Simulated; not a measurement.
## Single-point calculation of CoO (part 1 of 2)

CoO (R3m, 8 atoms in the cell), computed with DFT, PBE, plane waves, PAW, PAW set soft_1, spin-polarised.

The structure derives from a Materials Project entry. Figures and captions count atoms from 1; the log counts them from 0 in places.

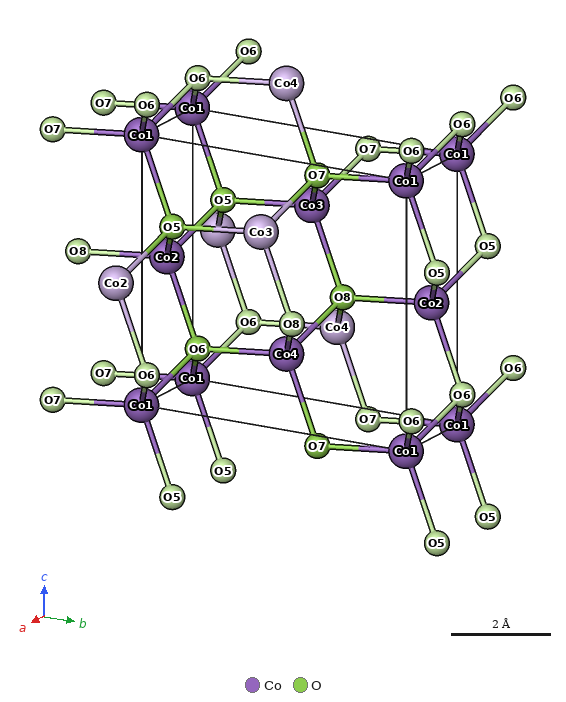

*The structure (ball-and-stick view of the cell of the calculation, seen slightly off an axis; neighbours outside the cell are drawn fainter; atoms are numbered from 1 in the order of the input). An atom can appear more than once, as a periodic image.*

Summary

| quantity | value |
| --- | --- |
| outcome | converged |
| space group (tolerance 0.01 Å) | R3m (160) |
| electrons treated | 92 |
| free energy | −22770.1693 eV |
| Fermi energy | 11.436 eV |
| gap on the k-point mesh | 0.18 eV |
| net moment of the cell | 0.00 μB |
| integrated absolute moment | 9.81 μB |
| pressure | 0.00 GPa |
| largest force (length of the vector) | under 0.001 eV/Å |
| hardware | 4 threads of Arm Neoverse V2, 24 GiB of memory available, shared host |
| wall time | 5.9 min (CPU time 24 min) |
| peak memory | 4 GiB |

Remarks

Settings chosen away from the usual ones: scf.occupations.width removed; scf.occupations.method set to tetrahedron_uncorrected (from gaussian); kpoints.mp_grid.shift set to [0.5, 0.5, 0.5]. The electronic state found may not be the lowest one. The program warns: the k-point mesh lowers the symmetry that the run can use. Semilocal DFT without U tends to delocalise the d electrons of such compounds and to underestimate the gap.

The input
```yaml
crystal:
  lattice:
    - [3.2058702988, 0.0, 0.0]
    - [-1.6029351494, 0.92545504, 5.1010933621]
    - [0.0, -5.55273024, 0.0]
  atoms:
    - { symbol: Co, position: [0.9989703905, 0.9979407811, 0.9996567968], spin: -2.25 }
    - { symbol: Co, position: [0.4989703905, 0.9979407811, 0.4996567968], spin: -2.25 }
    - { symbol: Co, position: [0.248969989, 0.497939978, 0.749656663], spin: 2.25 }
    - { symbol: Co, position: [0.748969989, 0.497939978, 0.249656663], spin: 2.25 }
    - { symbol: O, position: [0.0635293897, 0.1270587795, 0.6878431299], spin: -0.15 }
    - { symbol: O, position: [0.5635293897, 0.1270587795, 0.1878431299], spin: -0.15 }
    - { symbol: O, position: [0.8135292558, 0.6270585115, 0.9378430853], spin: 0.15 }
    - { symbol: O, position: [0.3135292558, 0.6270585115, 0.4378430853], spin: 0.15 }
basis:
  ecutwfc: 520.0
kpoints:
  mp_grid: { grid: [12, 12, 6], shift: [0.5, 0.5, 0.5] }
hamiltonian:
  xc: pbe
  pseudopotentials: { kind: paw, paw: { folder: soft_1 } }
scf:
  occupations: { method: tetrahedron_uncorrected }
output:
  forces: true
  eigenvalues: true
  stress: true
magnetization:
  spin_polarized: true
```

Launched with:
```bash
dft run input.yaml --threads 4 --pin off --max-ram 8192MiB --backend cpu --events-out ev --progress --plain --runs-dir out
```

What the program printed
```
Warning: crystal.symmetry: narrowed to the stabiliser of the k-point mesh — unitary ops 4 → 2; excluded 2 operations that carry a point of the 12×12×6 mesh (shift [0.5, 0.5, 0.5]) off the mesh (the run samples exactly the mesh kpoints.mp_grid names, as under crystal.symmetry.detect: false, and its converged state has the mesh's symmetry, not the crystal's; ε∞, the Born charges and the force constants of a linear response (`dielectric:` by the response, `phonons.method: dfpt`) are averaged over those of the crystal's operations that the state keeps within a tolerance, where `mesh_tensors`, `unaveraged_element` or `gamma_mean_max_change_ev_ang2` stands beside them; a row that `dielectric.field_direction` solves alone is averaged likewise, with nothing beside; a Γ-centred mesh of equal divisions is mapped onto itself by every operation and keeps the whole group, as does a half-shifted one under kpoints.further_shifts: images)
Engine: dft, aarch64-unknown-linux-gnu
Pseudopotentials: kind: paw
Pseudopotential: Co, paw, valence charge 17, recommended cutoff 420 eV (normal), [file]
Pseudopotential: O, paw, valence charge 6, recommended cutoff 420 eV (normal), [file]
Functional definition: PBE
  parameter kappa = 0.804
  parameter beta = 0.06672455060314922
  exchange = pbe_x(kappa = kappa, mu = beta*pi^2/3)
  correlation = pbe_c(beta = beta)
Crystal: 8 atoms, lattice volume = 90.806 Å³
Basis set: ecut = 520 eV, 2423 PW (Γ), exchange–correlation on 48×90×90 points (8 copies of the dense FFT grid, shifted against one another)
Bands: 61, of which v1, the nominal top of the filled ones, is band 46 counted from 1 (45 counted from 0)
Symmetry: 2 space group operations
k-points: 432 of 864 (time reversal used)
Non-local potential: Co, projectors of the file, l = 0: 3, l = 1: 2, l = 2: 3, l = 3: 1
Non-local potential: O, projectors of the file, l = 0: 2, l = 1: 2, l = 2: 1
PAW form: soft (Blöchl's): semilocal exchange-correlation on the pseudo side does not see the compensation charge
PAW one-centre angular grid: Co, 590 points (default); XC on 64 Gauss nodes
PAW one-centre angular grid: O, 110 points (default); XC on 64 Gauss nodes
Initial density: superposition of atomic densities (chi_scale 0.1, normalization cell, long waves kept (reshape's long-wave potential 0.00 eV rms))
Starting moments: Σ|m| = 9.6 μB on 8 of 8 sites
Initial wavefunctions: pseudopotential atomic-orbital guess
Functional: x = pbe(κ = 0.804, μ = 0.2195149727645171), c = pbe(β = 0.06672455060314922)
SCF iter   1: F=—  HF=-22780.995270 eV  |F-HF|=—  |Δ(HF+E_count)|=         —  Δρ=2.20e-1 (↑2.20e-1 ↓2.20e-1)  dr2=1.08e2  dr2_m=8.78e0  M=-0.000 μB ∫|m|=4.681 μB  β_m=0.30  ethr=3.10e-3  ⟨swp⟩=5.0  Hψ=174204  notcnv=0  defer=542
preconditioner: auto → Kerker (q_TF=auto, 2.734 Å⁻¹)  [metal: no gap  n_scr=32 (ndim 8)  ℏωp=30.2 eV  f_vac=0.000]
spin=Collinear: Kerker preconditioning applied to the charge; magnetization (m = ρ↑ − ρ↓) channel mixes plain (no charge-response kernel on spin).
SCF iter   2: F=—  HF=-22770.753652 eV  |F-HF|=—  |Δ(HF+E_count)|=    1.02e1  Δρ=5.56e-2 (↑5.56e-2 ↓5.56e-2)  dr2=4.06e0  dr2_m=9.04e-1  M=0.000 μB ∫|m|=8.714 μB  β_m=0.30  ethr=3.10e-3  ⟨swp⟩=3.1  Hψ=122871  notcnv=0  defer=7070
SCF iter   3: F=—  HF=-22769.850562 eV  |F-HF|=—  |Δ(HF+E_count)|=   9.03e-1  Δρ=3.11e-2 (↑3.11e-2 ↓3.11e-2)  dr2=1.46e0  dr2_m=3.93e-1  M=-0.000 μB ∫|m|=8.627 μB  β_m=1.00  ethr=3.10e-3  ⟨swp⟩=3.0  Hψ=83161  notcnv=0  defer=7180
SCF iter   4: F=—  HF=-22769.991982 eV  |F-HF|=—  |Δ(HF+E_count)|=   1.41e-1  Δρ=2.22e-2 (↑2.22e-2 ↓2.22e-2)  dr2=9.69e-1  dr2_m=2.47e-2  M=0.001 μB ∫|m|=8.763 μB  β_m=1.00  ethr=1.59e-3  ⟨swp⟩=3.0  Hψ=103563  notcnv=0  defer=7188
SCF iter   5: F=—  HF=-22769.747768 eV  |F-HF|=—  |Δ(HF+E_count)|=   2.44e-1  Δρ=1.70e-2 (↑1.70e-2 ↓1.68e-2)  dr2=2.41e-1  dr2_m=1.45e-1  M=-0.001 μB ∫|m|=9.279 μB  β_m=0.30  ethr=1.05e-3  ⟨swp⟩=3.3  Hψ=93200  notcnv=0  defer=7205
SCF iter   6: F=—  HF=-22769.943828 eV  |F-HF|=—  |Δ(HF+E_count)|=   1.96e-1  Δρ=1.46e-2 (↑1.37e-2 ↓1.46e-2)  dr2=8.90e-2  dr2_m=1.38e-1  M=0.006 μB ∫|m|=9.413 μB  β_m=0.30  ethr=2.62e-4  ⟨swp⟩=2.7  Hψ=94360  notcnv=0  defer=7188
SCF iter   7: F=—  HF=-22770.008841 eV  |F-HF|=—  |Δ(HF+E_count)|=   6.50e-2  Δρ=1.16e-2 (↑1.16e-2 ↓1.06e-2)  dr2=6.86e-3  dr2_m=9.87e-2  M=-0.004 μB ∫|m|=9.494 μB  β_m=1.00  ethr=9.67e-5  ⟨swp⟩=2.0  Hψ=65779  notcnv=0  defer=7188
SCF iter   8: F=—  HF=-22770.035842 eV  |F-HF|=—  |Δ(HF+E_count)|=   2.70e-2  Δρ=4.34e-3 (↑3.17e-3 ↓4.34e-3)  dr2=8.48e-3  dr2_m=8.99e-3  M=0.000 μB ∫|m|=9.628 μB  β_m=0.30  ethr=7.45e-6  ⟨swp⟩=3.0  Hψ=99358  notcnv=0  defer=7180
SCF iter   9: F=—  HF=-22770.096958 eV  |F-HF|=—  |Δ(HF+E_count)|=   6.11e-2  Δρ=3.91e-3 (↑3.86e-3 ↓3.91e-3)  dr2=8.20e-3  dr2_m=1.03e-2  M=0.000 μB ∫|m|=9.673 μB  β_m=0.30  ethr=7.45e-6  ⟨swp⟩=3.0  Hψ=96508  notcnv=0  defer=7180
SCF iter  10: F=—  HF=-22770.128833 eV  |F-HF|=—  |Δ(HF+E_count)|=   3.19e-2  Δρ=3.28e-3 (↑3.28e-3 ↓3.05e-3)  dr2=1.66e-3  dr2_m=7.71e-3  M=0.000 μB ∫|m|=9.694 μB  β_m=0.30  ethr=7.45e-6  ⟨swp⟩=2.5  Hψ=85627  notcnv=0  defer=7180
SCF iter  11: F=—  HF=-22770.145498 eV  |F-HF|=—  |Δ(HF+E_count)|=   1.67e-2  Δρ=2.77e-3 (↑2.77e-3 ↓2.70e-3)  dr2=1.93e-4  dr2_m=6.17e-3  M=0.000 μB ∫|m|=9.714 μB  β_m=0.30  ethr=1.80e-6  ⟨swp⟩=2.0  Hψ=102935  notcnv=0  defer=7184
Mixer restart at iter 11: flushing history
spin-set hold released at iteration 11 (site moments contracting): the magnetisation degrees of freedom join the quasi-Newton model from the next iteration; the mixer history was flushed
SCF iter  12: F=—  HF=-22770.155169 eV  |F-HF|=—  |Δ(HF+E_count)|=   9.67e-3  Δρ=2.57e-3 (↑2.55e-3 ↓2.57e-3)  dr2=3.15e-4  dr2_m=5.36e-3  M=0.000 μB ∫|m|=9.737 μB  β_m=0.52  ethr=2.09e-7  ⟨swp⟩=3.0  Hψ=96325  notcnv=0  defer=7184
SCF iter  13: F=—  HF=-22770.168950 eV  |F-HF|=—  |Δ(HF+E_count)|=   1.38e-2  Δρ=1.15e-3 (↑1.15e-3 ↓6.97e-4)  dr2=6.33e-4  dr2_m=4.96e-4  M=0.000 μB ∫|m|=9.795 μB  β_m=0.63  ethr=2.09e-7  ⟨swp⟩=3.1  Hψ=115319  notcnv=0  defer=7184
SCF iter  14: F=—  HF=-22770.169400 eV  |F-HF|=—  |Δ(HF+E_count)|=   4.50e-4  Δρ=1.03e-3 (↑4.94e-4 ↓1.03e-3)  dr2=1.57e-3  dr2_m=9.52e-5  M=0.000 μB ∫|m|=9.812 μB  β_m=0.55  ethr=2.09e-7  ⟨swp⟩=3.0  Hψ=95875  notcnv=0  defer=7184
SCF iter  15: F=—  HF=-22770.169270 eV  |F-HF|=—  |Δ(HF+E_count)|=   1.30e-4  Δρ=4.14e-4 (↑4.14e-4 ↓1.77e-4)  dr2=2.10e-4  dr2_m=2.59e-5  M=0.000 μB ∫|m|=9.810 μB  β_m=0.56  ethr=2.09e-7  ⟨swp⟩=3.0  Hψ=95501  notcnv=0  defer=7184
SCF iter  16: F=—  HF=-22770.169273 eV  |F-HF|=—  |Δ(HF+E_count)|=   3.37e-6  Δρ=1.48e-4 (↑1.48e-4 ↓1.48e-4)  dr2=4.50e-5  dr2_m=1.66e-6  M=0.000 μB ∫|m|=9.810 μB  β_m=0.57  ethr=2.09e-7  ⟨swp⟩=2.5  Hψ=66335  notcnv=0  defer=7184
SCF iter  17: F=—  HF=-22770.169273 eV  |F-HF|=—  |Δ(HF+E_count)|=   1.17e-7  Δρ=5.98e-5 (↑5.98e-5 ↓5.95e-5)  dr2=9.10e-6  dr2_m=6.53e-7  M=0.000 μB ∫|m|=9.810 μB  β_m=0.78  ethr=4.90e-8  ⟨swp⟩=2.6  Hψ=65842  notcnv=0  defer=7184
SCF iter  18: F=—  HF=-22770.169277 eV  |F-HF|=—  |Δ(HF+E_count)|=   4.11e-6  Δρ=1.59e-5 (↑1.59e-5 ↓1.58e-5)  dr2=1.07e-6  dr2_m=9.78e-9  M=0.000 μB ∫|m|=9.810 μB  β_m=0.84  ethr=9.89e-9  ⟨swp⟩=2.0  Hψ=73691  notcnv=0  defer=7184
SCF iter  19: F=—  HF=-22770.169278 eV  |F-HF|=—  |Δ(HF+E_count)|=   6.77e-7  Δρ=1.38e-5 (↑1.38e-5 ↓1.33e-5)  dr2=4.32e-7  dr2_m=4.47e-9  M=0.000 μB ∫|m|=9.810 μB  β_m=0.92  ethr=1.17e-9  ⟨swp⟩=2.0  Hψ=73775  notcnv=0  defer=7184
iter 20 met the thresholds in force, and the SCF goes on: an eigenvalue changes by 14.33 meV, over its tolerance of 10.00 meV (output.eigenvalues, Limitations)
SCF iter  20: F=-22770.169278 eV  HF=-22770.169278 eV  |F-HF|=1.02e-8  |Δ(HF+E_count)|=   9.73e-8  Δρ=2.85e-6 (↑2.85e-6 ↓2.43e-6)  dr2=1.49e-8  dr2_m=9.90e-10  M=0.000 μB ∫|m|=9.810 μB  β_m=0.94  ethr=1.09e-10  ⟨swp⟩=7.0  Hψ=229422  notcnv=0
iter 21 met the thresholds in force, and the SCF goes on: an eigenvalue changes by 14.33 meV, over its tolerance of 10.00 meV (output.eigenvalues, Limitations)
SCF iter  21: F=-22770.169278 eV  HF=-22770.169278 eV  |F-HF|=1.78e-9  |Δ(HF+E_count)|=   1.32e-8  Δρ=1.78e-6 (↑1.78e-6 ↓1.26e-6)  dr2=5.19e-9  dr2_m=3.43e-10  M=0.000 μB ∫|m|=9.810 μB  β_m=0.97  ethr=1.62e-11  ⟨swp⟩=2.0  Hψ=133395  notcnv=0
SCF iter  22: F=-22770.169278 eV  HF=-22770.169278 eV  |F-HF|=5.97e-10  |Δ(HF+E_count)|=   1.32e-9  Δρ=6.24e-7 (↑6.24e-7 ↓5.77e-7)  dr2=9.14e-10  dr2_m=2.12e-11  M=0.000 μB ∫|m|=9.810 μB  ethr=5.64e-12  ⟨swp⟩=2.0  Hψ=134122  notcnv=0
SCF 1 converged in 22 iterations: F = -22770.169278 eV  dr2 = 9.14e-10
  greatest PAW one-centre occupation: 1.003 electrons in one spin orbital (limit 2), on the Co atom at site 1 (counted from 0), in its partial waves of l = 1
```
